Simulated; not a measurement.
# Direct or indirect: BAs (F-43m)

```
CELL_PARAMETERS angstrom
0.00000 2.38850 2.38850
2.38850 0.00000 2.38850
2.38850 2.38850 0.00000
ATOMIC_POSITIONS crystal
As 0.75000 0.75000 0.75000
B 0.00000 0.00000 0.00000
```

Method: PBE, independent particles, without spin-orbit coupling, line width 0.1 eV (Gaussian). The band structure gives a fundamental gap of 1.21 eV. The spectrum of vertical transitions near the edge:

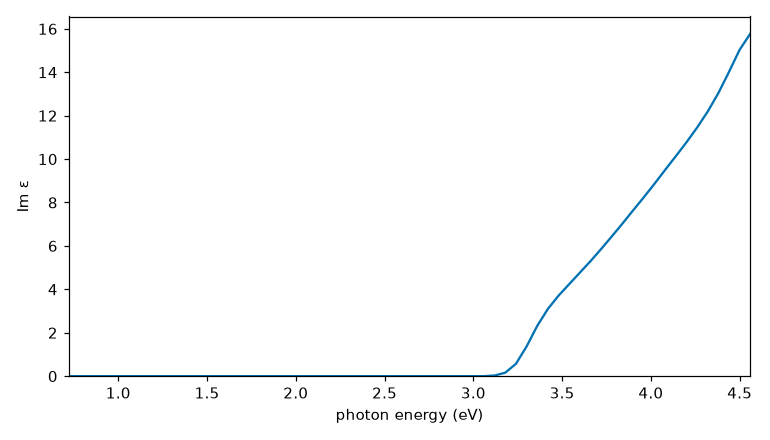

(1) Is the gap direct or indirect, and about where do vertical transitions set in?

Answers

(1) Indirect, by the band path, whose least direct gap is 3.28 eV. The curves fit this: they stay near zero above 1.21 eV and rise only from about 3.3 eV, though a forbidden direct transition would look alike. Lines are broadened by 0.1 eV, which spreads the edge, and phonons, which would give weak absorption from the fundamental gap up, are left out.

What the underlying runs cost (PBE, BAs, 2 atoms, k-mesh 8×8×8, cutoff 420 eV), all on 4 threads of Arm Neoverse V2, shared host:

| run | dense mesh | wall time |
| --- | --- | --- |
| SCF and bands | – | 1.2 s |
| SCF and optical response | 12×12×12 | 5.5 s |

[Logs are printed without paths, hosts, clocks, repeated set-up lines and the standing remarks that a program may print on its own settings, such as how far it seeks lower states.]
